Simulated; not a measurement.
# Al2O3 (R-3c): As_Al, q = +2, part 2 of 2

One charge state (+2) of a substitutional impurity in Al2O3 (R-3c), run in a cell of 80 host atoms with 1 Al taken out and 1 As put in.

Plane-wave PAW DFT, PBEsol; relaxation and single points of a defect supercell at fixed charge in a uniform background.

So far: Set-up; Relaxation, PBEsol.

### 3. Single point on the relaxed structure

Level of this step: plane-wave PAW DFT, PBEsol; single point of a charged defect supercell on the structure relaxed with PBEsol; PAW set soft_1.

Defect states can disperse in a cell of this size, so the energy is taken again at a 2×2×2 shifted mesh, on the relaxed structure. This run also reports how far each state near the gap is spread.

The sampling is now a 2×2×2 shifted mesh.

qp2.point/input.yaml reads:

```yaml
crystal:
  checkpoint: "../qp2.relax.run"
  host: checkpoint
total_charge: 2
basis:
  ecutwfc: 420
  xc_grid: 2
hamiltonian:
  xc: pbesol
  pseudopotentials: { kind: paw, paw: { folder: soft_1 }, xc_functional: pbe }
kpoints:
  mp_grid: { grid: [2, 2, 2], shift: [0.5, 0.5, 0.5] }
scf:
  occupations: { method: fermi_dirac, width: 0.01 }
  max_iter: 100
output:
  forces: true
  eigenvalues: true
  charged_corrections:
    epsilon: [3.29, 3.29, 3.26]
    static_epsilon: [9.66, 9.66, 11.75]
    defect_position: [0.426023, 0.426023, 0.426023]
  eigenstates: { localisation: true }
  populations: true
  band_densities: [{ bands: [v1, v1] }, { bands: [c1, c1] }]
  write_density: true
  write_potential: true
  volumetric_format: npy
checkpoint:
  read: "../qp2.relax.run"
  write: "../qp2.point.run"
  compress: false
  write_wavefunctions: false
  write_every: 100000
```

On the command line:

```console
> dft run input.yaml --threads 4 --pin off --max-ram 7536MiB --backend cpu --events-out ev --progress --plain --runs-dir out
```

Numbers of over 12 decimals in the logs are rounded to 6 here.

The program printed:

```text
[...]
Warning: the atoms were moved onto the symmetric positions of the space group found under crystal.symmetry.tolerance 1.0e-5 (fractional; [...]
Warning: checkpoint.read: the run can stay near the saved state's solution: 68 site(s) moved relative to the saved geometry (max |Δs| = 5.364e-6 fractional); [...]
crystal.checkpoint: the structure is that of <dir>, a `relax` run, at its step 7: its result, under pbesol at a charge of 2 e; 80 atoms read, 0 with a starting moment; crystal.structure_sha256 for this input is
[...]
Crystal: 80 atoms, lattice volume = 684.717 Å³
Basis set: ecut = 420 eV, 13355 PW (Γ), exchange–correlation on 144×144×144 points (8 copies of the dense FFT grid, shifted against one another)
Bands: 277, of which v1, the nominal top of the filled ones, is band 197 counted from 1 (196 counted from 0)
Symmetry: 3 space group operations
[...]
k-points: 2 of 8 (time reversal used)
[...]
SCF iter   6: F=-48133.563437 eV  HF=-48133.563437 eV  |F-HF|=2.23e-9  |Δ(HF+E_count)|=   6.57e-8  Δρ=1.02e-6  dr2=9.25e-9  ethr=1.79e-11  ⟨swp⟩=11.5  Hψ=3622  notcnv=0
SCF 1 converged in 6 iterations: F = -48133.563437 eV  dr2 = 9.25e-9
[...]
SCF converged after 6 iterations
Free energy (F): -48133.563437 eV
[...]
Internal energy: -48133.563437 eV  (E = F + TS)
E sigma→0 (E₀):  -48133.563437 eV
Fermi energy:    9.620636 eV
[...]
--- Forces (eV/Å), atoms counted from 1 ---
  atom   1  Al     0.00000000     0.00000000     0.00899475
  atom   2  As     0.00000000    -0.00000000    -0.00514447
  [... 15 atoms left out ...]
  atom  18  O      0.00617694    -0.00971953    -0.00750170
  [... 1 atom left out ...]
  atom  20  O     -0.03788260    -0.02735017     0.00203044
  [... 4 atoms left out ...]
  atom  25  O     -0.01150583    -0.00048963    -0.00750170
  atom  26  O     -0.00474464     0.04648238     0.00203044
  [... 20 atoms left out ...]
  atom  47  O      0.00532888     0.01020915    -0.00750170
  [... 1 atom left out ...]
  atom  49  O      0.04262724    -0.01913221     0.00203044
  [... 3 atoms left out ...]
  atom  53  Al    -0.00867686     0.00200655     0.00163740
  [... 9 atoms left out ...]
  atom  63  Al     0.00260070    -0.00851766     0.00163740
  [... 17 atoms left out ...]
  max |Σ_I F_I| component: 2.07e-5 eV/Å
[...]
F Makov-Payne    = n/a  (the rows are of the electrons' constant alone; dft place-levels tells what screens the charge)
[...]
--- Band table (eV) ---
[...]
--- Löwdin populations: 80 sites ---
  site symbol       q [e]
     0     Al      1.7258
     1     As     13.1058
  [... 15 atoms left out ...]
    17      O      6.6880
  [... 1 atom left out ...]
    19      O      6.6686
  [... 4 atoms left out ...]
    24      O      6.6880
    25      O      6.6686
  [... 20 atoms left out ...]
    46      O      6.6880
  [... 1 atom left out ...]
    48      O      6.6686
  [... 3 atoms left out ...]
    52     Al      1.7392
  [... 9 atoms left out ...]
    62     Al      1.7392
  [... 17 atoms left out ...]
  spilling = 0.007619 (of n_electrons = 394.000000)
--- Band densities, each state counted as filled ---
  window                                       electrons  max residual (eV)  cut levels
  bands: [v1, v1]                               2.000000             3.2e-9           0
  bands: [c1, c1]                               2.000000             2.7e-4           0
```

Run time: 34 s. Hardware: 4 threads of Arm Neoverse V1, shared host; peak memory 2.1 GiB.

Under PBEsol at a 2×2×2 shifted mesh the largest force component on this structure is 0.05 eV/Å.

From eigenstates.tsv, first k-point; energies on the run's zero. The participation number counts the atoms that a state is spread over, of 80; bands count from 0.

```csv
spin,band,energy (eV),occupation,participation,largest share on,share
both,191,7.431,2.00,28.3,O36,0.08
both,192,7.447,2.00,22.0,O19,0.09
both,193,7.463,2.00,39.0,O36,0.04
both,194,7.505,2.00,26.4,O19,0.07
both,195,7.627,2.00,41.3,O36,0.04
both,196,7.640,2.00,42.9,O37,0.03
both,197,11.598,0.00,7.6,As2,0.28
both,198,14.194,0.00,78.2,As2,0.02
both,199,15.319,0.00,34.3,As2,0.12
both,200,15.883,0.00,13.9,As2,0.22
both,201,15.889,0.00,34.8,As2,0.13
```

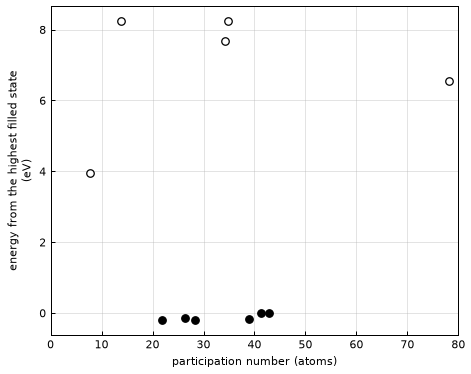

States next to the filling edge at the first k-point: energy against spread. Filled marks are occupied, open marks empty.

Under PBEsol at the first k-point of a 2×2×2 shifted mesh, the highest filled state is spread over 43 of 80 atoms, and the lowest empty one, 3.96 eV above it, is spread over 8 of 80 atoms.

Löwdin populations of the atoms near the centre, and their excess over far atoms of the same element, which can also hold differences between inequivalent host sites (the log counts sites from 0):

```csv
atom,distance from the centre (Å),electrons,excess
As2,0.06,13.106,-
O49,1.78,6.669,-0.097
O20,1.79,6.669,-0.097
O26,1.79,6.669,-0.097
O18,1.94,6.688,-0.078
O47,1.94,6.688,-0.078
O25,1.94,6.688,-0.078
Al1,2.78,1.726,-0.004
```

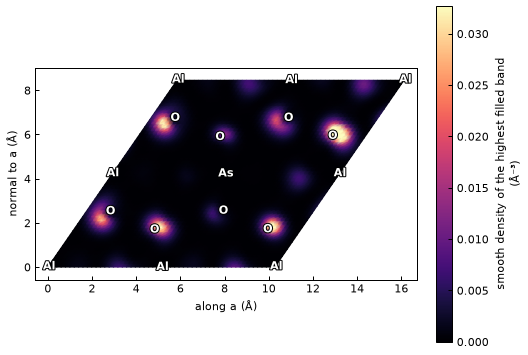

Smooth density of the highest filled band in the ac plane at fractional y = 0.426, through the centre, with atoms of As and O and Al within 0.45 Å of it.

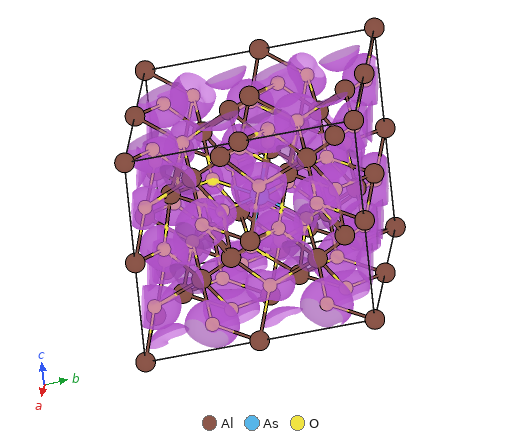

Surface of smooth density of the highest filled band = 0.0066 Å⁻³, which holds about 70 % of the integral of its size. Bonds to atoms that aren't drawn are left out.

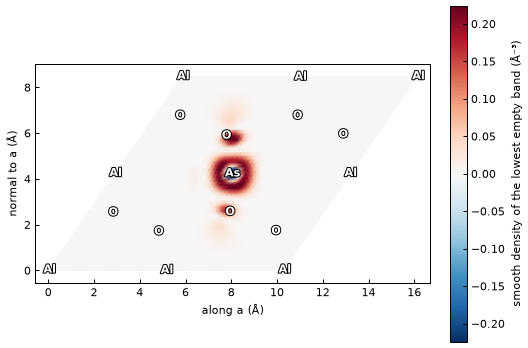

Smooth density of the lowest empty band in the ac plane at fractional y = 0.426, through the centre, with atoms of As and O and Al within 0.45 Å of it.

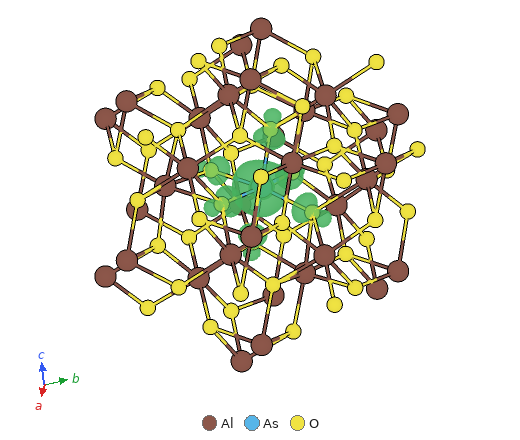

Surfaces of smooth density of the lowest empty band = ±0.11 Å⁻³, which hold about 50 % of the integral of its size. The two colours are the two signs. Atoms within 5.5 Å of the centre are drawn.

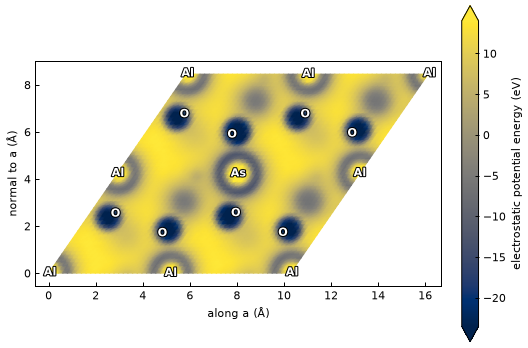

Electrostatic potential energy in the ac plane at fractional y = 0.426, through the centre, with atoms of As and O and Al within 0.45 Å of it. With pseudopotentials it is smooth inside the atoms' cores, unlike the true potential.

From the caveats of place-levels on the PBEsol run of this state at a 2×2×2 shifted mesh, each cut to its opening words:

- charge +2: it parts from the run that its charge is read beside by 2 carriers, of which the mean alone is read, by its potential at epsilon [3.29, 3.29, 3.26], taken for [...]
- charge +2: its displacements don't fall off away from the defect: farther atoms stand 0.013 Å off the host's places

### 4. What came out

```
charge                                                                 : +2
total moment                                                           : none, the run has no spin polarisation
energy gained in the first finished relaxation of this state as set up : 3.31 eV, from the randomly displaced start
largest displacement from the ideal sites                              : 0.13 Å
neighbours of As2                                                      : O 1.81, O 1.81, O 1.81, O 1.90, O 1.90, O 1.90 Å
correction by place-levels, image charge and alignment (PBEsol)        : 1.24 eV
move of As2 off its site                                               : 0.06 Å
highest filled state at the first k-point                              : spread over 43 of 80 atoms
lowest empty state at the first k-point                                : 3.96 eV above it, spread over 8 of 80 atoms
```

At charge +2 the cell relaxes by 3.31 eV from its start (a figure that depends in part on that start) in its first finished relaxation; after the last one (PBEsol) atoms stand up to 0.13 Å from the ideal sites; at the first k-point the highest filled state is spread over 43 of 80 atoms and the lowest empty one lies 3.96 eV above it. place-levels (PBEsol) holds charge +2 at 0 μB, and puts (+2/+1) at 2.47 eV (no change of the lowest state) above the valence top, with a gap of 6.04 eV. The energy fell by 3.315 eV from the randomly displaced start; against the sites as typed, Al1 ends farthest off, by 0.13 Å, once the mean shift is taken out. Against a neutral run at the same places, place-levels reads the difference in charge as narrow (1.35 Å where it is widest against the cell, wide from 1.36 Å); the carrier so read can be that of either run. Limits: PBEsol makes the gap too small and tends to spread out bound carriers.

[Logs are printed without paths, hosts, clocks, repeated set-up lines and the standing remarks that a program may print on its own settings, such as how far it seeks lower states.]

[Hosts, paths, dates, database ids (printed as entryN), source tags and the programs' standing remarks are cut or masked in the printed files.]

[A defect's name tells the site on which it was built; relaxed atoms can leave that site.]

[For some hosts the program warned that the k-mesh of the response run may be too coarse for force constants and the static dielectric constant; such warnings are not shown here.]
